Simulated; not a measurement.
## CdTe (F-43m): band gap by G0W0 on HSE06

Wanted: the fundamental gap of CdTe (F-43m) with a many-body correction, and what it costs.

Program: an electronic-structure code. Level of theory: HSE06, then G0W0 on it, plane waves, PAW. Results are calculated unless marked as measured.

**The experiments to reproduce.**

- Gap 1.48 ± 0.02 eV: direct optical gap from Tauc analysis, 1.5 h deposition; UV-vis diffuse reflectance; film (electrodeposited 1.5 h on FTO, Te-rich) (“Electrodeposition of CdTe Thin Films for Solar Energy Water Splitting”, 2020, pmc:7177234).

- Gap 1.592 eV: near-band-edge L1 bound-exciton energy extrapolated to 0 K (Varshni), slightly below the true gap; temperature-dependent photoluminescence; 0 K; bulk crystal (vertical Bridgman single crystal) (“Photoluminescence characteristics of Cd1-xMnxTe single crystals grown by the vertical Bridgman method”, 2012, pmc:3275455).

- Gap 1.32 ± 0.02 eV: direct optical gap from Tauc analysis, 2.5 h deposition; UV-vis diffuse reflectance; film (electrodeposited 2.5 h on FTO, nearly stoichiometric) (“Electrodeposition of CdTe Thin Films for Solar Energy Water Splitting”, 2020, pmc:7177234).

This is a report of a sequence of runs, with most program output left out.

In doubt: masses and optical values from hybrid runs of this build are listed as unsure (step 3), which bears on the screening that GW takes from such a start.

### 1. The structure

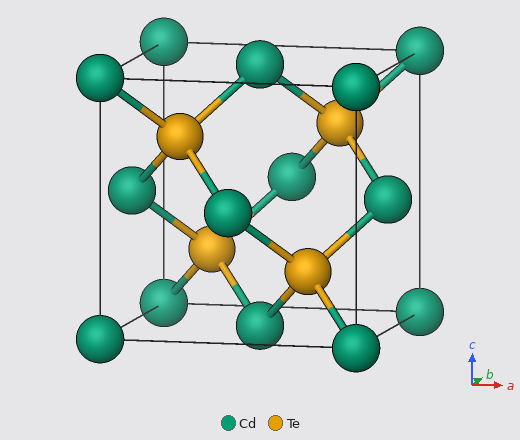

The starting structure, seen slightly off an axis (cadmium teal, tellurium orange). This picture shows the conventional cell, with its axes. Bonds to atoms that aren't drawn are left out. Some periodic images of atoms are drawn too.

The cell and positions come from the Crystallography Open Database and are kept as given unless a step says otherwise. Spin-orbit coupling is left out unless a step names it. The default PAW set here is soft_1. Its files were made with PBE.

### 2. HSE06 levels on the mesh and at the corners of the zone

HSE06 mixes in a quarter of exact exchange at short range. Exchange couples all pairs of k points, which makes a full band path dear, so levels are read on the mesh and at chosen points.

This step: DFT, HSE06, plane waves, PAW.

input.yaml reads:

```yaml
crystal:
  lattice:
    - [0.0, 3.24, 3.24]
    - [3.24, 0.0, 3.24]
    - [3.24, 3.24, 0.0]
  atoms:
    - { symbol: Cd, position: [0.0, 0.0, 0.0] }
    - { symbol: Te, position: [0.25, 0.25, 0.25] }
kpoints:
  mp_grid: { grid: [4, 4, 4] }
  band_path:
    path:
      - [0.0, 0.0, 0.0]
      - [-0.5, -0.5, 0.0]
      - [-0.375, -0.375, 0.25]
      - [-0.375, 0.0, 0.375]
      - [0.0, 0.0, 0.5]
      - [-0.5, -0.25, 0.25]
    npoints: 1
hamiltonian:
  xc: hse06
  pseudopotentials: { kind: paw, paw: { folder: "./paw" } }
scf:
  occupations: { method: fixed }
  n_extra_bands: 4
output:
  eigenvalues: true
```

Run with:

```bash
$ dft run input.yaml --threads 3 --pin off --max-ram 92160MiB --backend cuda --events-out ev --progress --plain --runs-dir out --devices 1 --max-vram 13GiB
```

It took 25 s on 1 × NVIDIA H100 80GB HBM3 (shared by 6 runs) with 3 threads of AMD EPYC 7R13 (Zen 3), shared host; peak memory 1.1 GiB; 10 s of CPU time.

This step gave:

```
gap                     : 1.650 eV
valence top at          : Γ
conduction bottom at    : Γ
least direct gap        : 1.650 eV
exact-exchange fraction : 0.25
```

The gap is direct, at Γ.

### 3. One-shot GW

G0W0 replaces the xc potential by the self-energy, built once from these orbitals. Only a window of levels is corrected, while the sums run over the empty bands that the input names.

This step: G0W0 on HSE06, plane waves, PAW.

input.yaml, the sections that differ from step 2:

```yaml
kpoints:
  mp_grid: { grid: [4, 4, 4] }
scf:
  occupations: { method: fixed }
gw:
  n_empty_bands: 203
  ecut_chi: 120
  qp_bands: [v2, c2]
  qp_kpoints: band_edges
  screening: { model: contour_deformation }
# crystal, hamiltonian: as in step 2
# output: removed
```

The job ended after 38 s (1 × NVIDIA H100 80GB HBM3 (shared by 6 runs) with 3 threads; peak memory 1.3 GiB; 17 s of CPU time).

Numbers from this step:

* bands summed: 221
* RPA ε∞ on this mesh (eigenvalues): 8.883, 8.883, 8.883
* plane waves in the screening matrix: 181
* q-points in the mesh: 64
* G0W0 gap on the mesh: 1.890 eV
* k of the valence top: 0, 0, 0
* k of the conduction bottom: 0, 0, 0
* starting gap on the mesh: 1.650 eV
* Z at the valence top: 0.7822
* Z at the conduction bottom: 0.8026
* least direct G0W0 gap on the computed points: 1.890 eV

The gap on the mesh goes from 1.65 eV to 1.89 eV, a correction of +0.24 eV. Between the two edge states, bare exchange in place of the xc potential would open the gap by 5.33 eV, and correlation takes back 5.10 eV.

Limits: finite bands, cutoff and mesh; no spin-orbit coupling. v1 is the top filled band, c1 the lowest empty one. The levels before and after the correction (eV, zero at the valence-band top of each column):

```csv
,conduction bottom,valence top
HSE06,1.65,0.00
G0W0,1.89,0.00
```

```csv
,level,occupation,energy (eV)
HSE06,Γ v2-v1,2,0.000
HSE06,Γ c1,0,1.650
HSE06,Γ c2,0,5.466
G0W0,Γ v2-v1,2,0.000
G0W0,Γ c1,0,1.890
G0W0,Γ c2,0,5.694
```

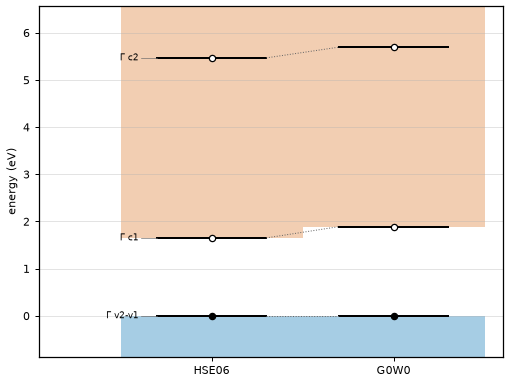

Levels before and after the correction. Shaded: valence and conduction bands. Filled marks are occupied levels, open marks empty ones.

Mean over the mesh in bins of 0.25 1/Å. The static inverse dielectric function, diagonal by length of q+G:

```csv
length of q+G (Å⁻¹),"static inverse dielectric function, diagonal"
0.45,0.252
0.78,0.348
1.06,0.430
1.25,0.498
1.51,0.567
1.80,0.648
2.05,0.704
2.24,0.738
2.50,0.780
2.78,0.818
3.02,0.846
3.23,0.868
3.48,0.892
3.75,0.912
3.99,0.927
4.24,0.940
4.52,0.952
4.77,0.961
5.00,0.968
5.26,0.974
5.51,0.979
```

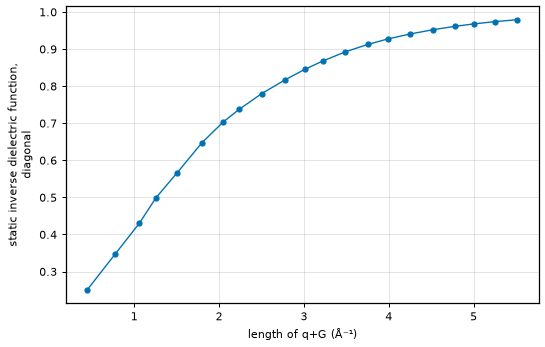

Static inverse dielectric function, diagonal against length of q+G.

How the two edges are built up, in eV (the quasiparticle level is the starting level plus Σx plus Σc less Vxc):

```csv
run,edge,start,Σx,Σc,Vxc,Z,QP
G0W0,valence top,6.98,-17.74,1.32,-16.16,0.78,6.72
G0W0,conduction bottom,8.63,-8.86,-3.78,-12.61,0.80,8.61
```

For a hybrid start, Vxc holds its share of exact exchange.

### 4. Summary of results

```yaml
hse06_gap: 1.65 eV, direct
g0w0_gap_on_the_mesh: 1.89 eV, from k = Γ to k = Γ
gw_settings: 4×4×4 mesh, 203 empty bands, screening to 120 eV
known_limits: not at the basis limit; no spin-orbit coupling
```

In words: G0W0 changes the gap by +0.24 eV, from 1.65 eV to 1.89 eV on the mesh: the valence edge shifts by −0.26 eV and the conduction edge by −0.02 eV on the run's own scale. Z is 0.78 and 0.80 at the edges, as usual for well-defined quasiparticles. Bands and cutoff are finite, so the gap is not at the basis limit. The miss can reach some tenths of an eV and take either sign; the mesh is an error of its own. Against experiment, by G0W0@HSE06: the direct gap of 1.89 eV lies +0.41 eV from the measured 1.48 ± 0.02 eV (direct, 2020); the direct gap of 1.89 eV lies +0.30 eV from the measured 1.592 eV (exciton, 0 K, 2012); the direct gap of 1.89 eV lies +0.57 eV from the measured 1.32 ± 0.02 eV (direct, 2020). An exciton line or allowed optical edge lies below the quasiparticle gap by the binding energy; a forbidden edge can push the onset above it. The calculation has static nuclei and no excitons; a measured gap holds zero-point and thermal motion, which mostly lowers it. With atoms this heavy the missing spin-orbit coupling can matter too.

[Paths, hosts, dates, memory and timing lines, banners, echoed tables and standing remarks are left out of the program output.]

[Logs are printed without paths, hosts, clocks, repeated set-up lines and the standing remarks that a program may print on its own settings, such as how far it seeks lower states.]

[Runs of the session that timed out or met a known fault of the program may be left out.]

[Cells called generated may have been cut or substituted from an entry of the Crystallography Open Database or the Materials Project.]

[Hosts, paths, dates, database ids (printed as entryN), source tags and the programs' standing remarks are cut or masked in the printed files.]
